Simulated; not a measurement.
# Ta2Si(001) (I4/mcm bulk, the cell from a database of computed structures, not from a measurement, 5 atomic planes (those closer than 0.6 Å count as one), 5 Å, Ta-terminated, slab composition Ta3Si) with one Al in place of Si per surface cell: simulated STM

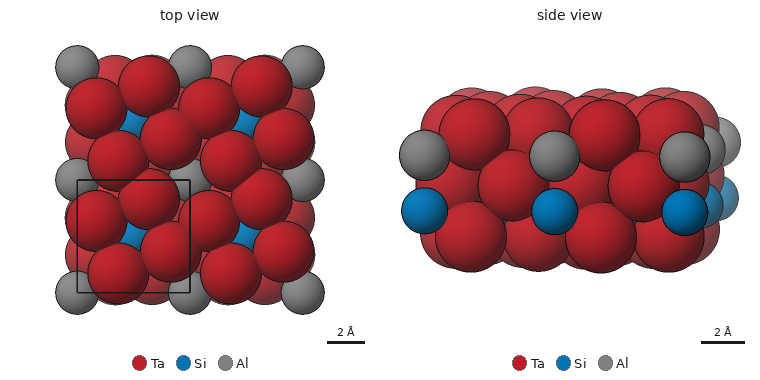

The relaxed structure from above and from the side.

Theory: DFT LDA, scalar-relativistic, plane waves, PAW. Cutoff 420 eV, 10 × 10 k-points, Gaussian smearing 0.1 eV, dipole correction. The slab is a cut without reconstruction beyond its cell, at the source's lattice constants, with its lower half held fixed and the rest relaxed. The defects repeat every 6.2 Å and interact, so states at the Fermi level and the work function belong to this dense array. No spin polarisation; a magnetic state wasn't tried and may lie lower. Spin–orbit coupling is left out; with Ta it can shift levels and gaps. The run warns that the functional's potential is rough in the thin density of the vacuum, where the tip is; weak contrasts and barriers may feel it.

Model: Tersoff–Hamann, s-wave tip, no tip–sample forces. Bias windows are sharp sums over the levels of the k mesh.

The calculation's input:

```yaml
crystal:
  lattice:
    - [6.17552589, 0.0, 0.0]
    - [0.0, 6.17552589, 0.0]
    - [0.0, 0.0, 23.0472824859]
  atoms:
    - { symbol: Ta, position: [0.83640679, 0.33640679, 0.3905015702] }
    - { symbol: Ta, position: [0.66359321, 0.83640679, 0.3905015702] }
    - { symbol: Ta, position: [0.16359321, 0.66359321, 0.3905015702] }
    - { symbol: Ta, position: [0.33640679, 0.16359321, 0.3905015702] }
    - { symbol: Si, position: [0.5, 0.5, 0.4452507901] }
    - { symbol: Si, position: [0.0, 0.0, 0.4452507901] }
    - { symbol: Ta, position: [0.3355055466, 0.8341299326, 0.4958618241] }
    - { symbol: Ta, position: [0.1658700674, 0.3355055466, 0.4958618241] }
    - { symbol: Ta, position: [0.6644944534, 0.1658700674, 0.4958618241] }
    - { symbol: Ta, position: [0.8341299326, 0.6644944534, 0.4958618241] }
    - { symbol: Al, position: [0.0, 0.0, 0.5589268264] }
    - { symbol: Si, position: [0.5, 0.5, 0.5485831003] }
    - { symbol: Ta, position: [0.8301060284, 0.3637885414, 0.5998019158] }
    - { symbol: Ta, position: [0.6362114586, 0.8301060284, 0.5998019158] }
    - { symbol: Ta, position: [0.1698939716, 0.6362114586, 0.5998019158] }
    - { symbol: Ta, position: [0.3637885414, 0.1698939716, 0.5998019158] }
basis:
  ecutwfc: 420.0
  fft_grid_basis: typed
kpoints:
  mp_grid: { grid: [10, 10, 1] }
hamiltonian:
  xc: lda
  pseudopotentials: { kind: paw }
scf:
  occupations: { method: gaussian, width: 0.1 }
output:
  forces: true
  eigenvalues: true
  band_densities:
    - { e_range: [-2.0, -1.0] }
    - { e_range: [-1.0, -0.5] }
    - { e_range: [-0.5, -0.25] }
    - { e_range: [-0.25, 0.0] }
    - { e_range: [0.0, 0.25] }
    - { e_range: [0.25, 0.5] }
    - { e_range: [0.5, 1.0] }
    - { e_range: [1.0, 1.5] }
  band_residual_tolerance: 1.0e-05
  write_potential: true
  elf: true
  write_density: true
  volumetric_format: npy
efield:
  axis: 3
  dipole_correction: true
  ramp_width: 0.04
checkpoint:
  read: start.run
  write: ck
  compress: false
  write_wavefunctions: false
  write_every: 100000
```

Run with:

```sh
dft run input.yaml --threads 4 --pin off --max-ram 8847MiB --backend cpu --events-out ev --progress --plain --runs-dir out
```

Cost without the relaxation before it: 6.3 min on 4 threads of Arm Neoverse N1 (shared host), peak memory 3.7 GiB.

## 1. One image

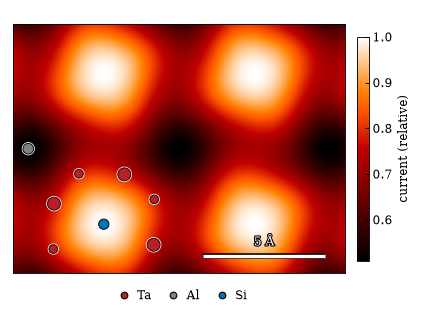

Constant-height image 4.5 Å above the topmost atom of this surface, sample bias +0.25 V. The atoms seen from above are drawn over one corner (deeper ones smaller).

Question: What lies under the maxima and minima of this image?

Answer: The brightest spots lie over the Si atoms 1.2 Å below the top plane; the darkest points are over the Al dopant. The brightest point carries 2 times the current of the darkest.

## 2. Approach curves

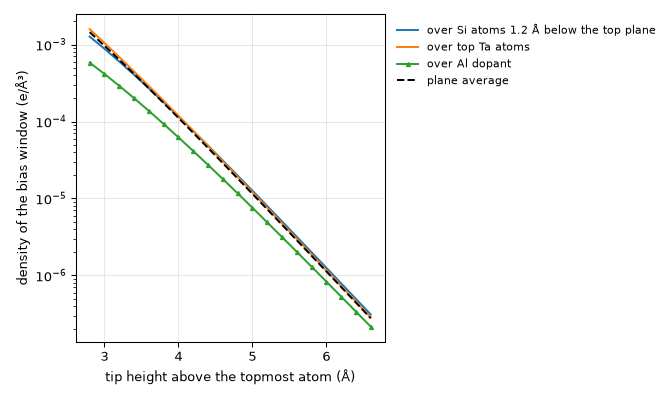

Approach curves over this surface at a sample bias of −0.50 V.

Question: How fast does the current decay, and what apparent barrier height does that imply?

Answer: Near 4 Å the plane average falls as exp(−2.23 z/Å), a factor of 9.3 per ångström, which gives an apparent barrier of 4.7 eV (0.952 eV Å² times the slope squared). The vacuum level lies 4.76 eV above zero bias. The apparent barrier is close to 4.76 eV. At 4 Å the 0.25 eV of states nearest the highest filled state carry 47 % of the density.

## 3. Barrier map

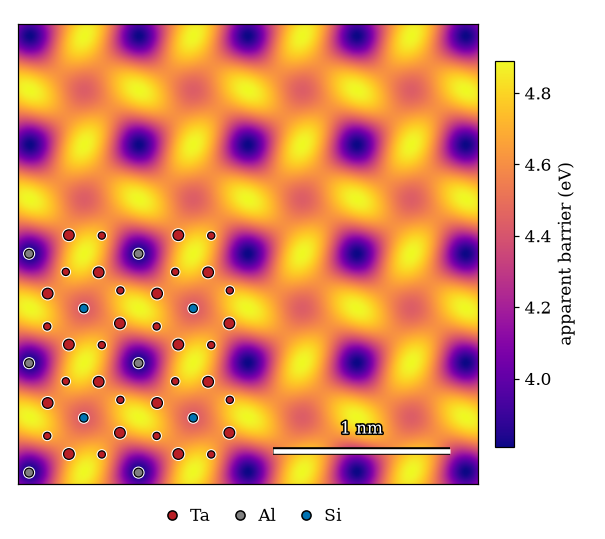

Map of the apparent barrier height, 0.952 eV Å² × (d ln I/dz)², 4.2 Å above this surface at −0.25 V; lighter colours are higher.

Question: Where is the apparent barrier highest and lowest, and over what range?

Answer: It is highest, 4.9 eV, over points 1.3 Å to the side of the top Ta atoms, and lowest, 3.8 eV, over the Al dopant. The vacuum level lies 4.76 eV above zero bias.

## 4. Bias series

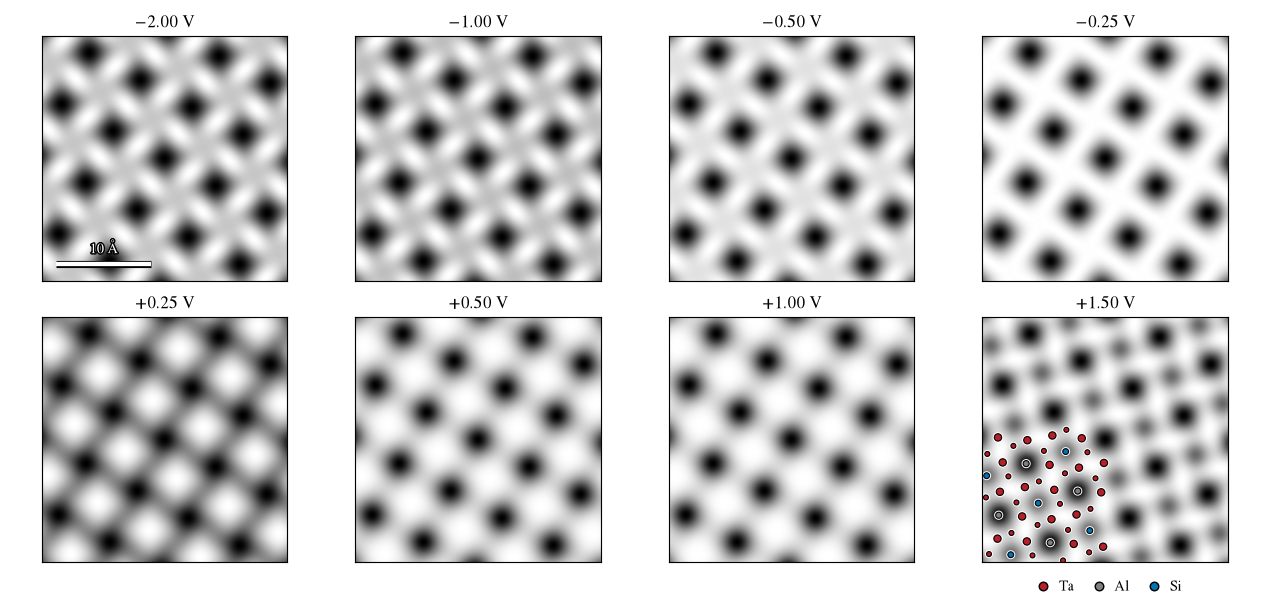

Constant-current images of this surface at 8 sample biases, each on its own colour scale; the last has the atoms seen from above drawn over one corner (deeper ones smaller).

Question: How do the images change with bias?

Answer:
```
   bias  set point (e/Å³)  corrugation                                                                                                                     brightest over
−2.00 V        5.6 × 10⁻⁵        20 pm                                                                                       points 1.3 Å to the side of the top Ta atoms
−1.00 V        5.2 × 10⁻⁵        20 pm                                                                                       points 1.3 Å to the side of the top Ta atoms
−0.50 V        3.6 × 10⁻⁵        30 pm                                                                                       points 1.3 Å to the side of the top Ta atoms
−0.25 V        1.7 × 10⁻⁵        28 pm  points 1.3 Å to the side of the top Ta atoms, points 1.1 Å to the side of the top Ta atoms and Si atoms 1.2 Å below the top plane
+0.25 V        1.2 × 10⁻⁵        31 pm                                                                                                 Si atoms 1.2 Å below the top plane
+0.50 V        2.8 × 10⁻⁵        32 pm                                                                                                 Si atoms 1.2 Å below the top plane
+1.00 V        4.7 × 10⁻⁵        26 pm                                                                                                 Si atoms 1.2 Å below the top plane
+1.50 V        1.0 × 10⁻⁴        22 pm                                                                                       points 1.3 Å to the side of the top Ta atoms
```

The slab has states at the Fermi level, so this model gives a current down to small biases. Its work function (top face) is 4.76 eV.
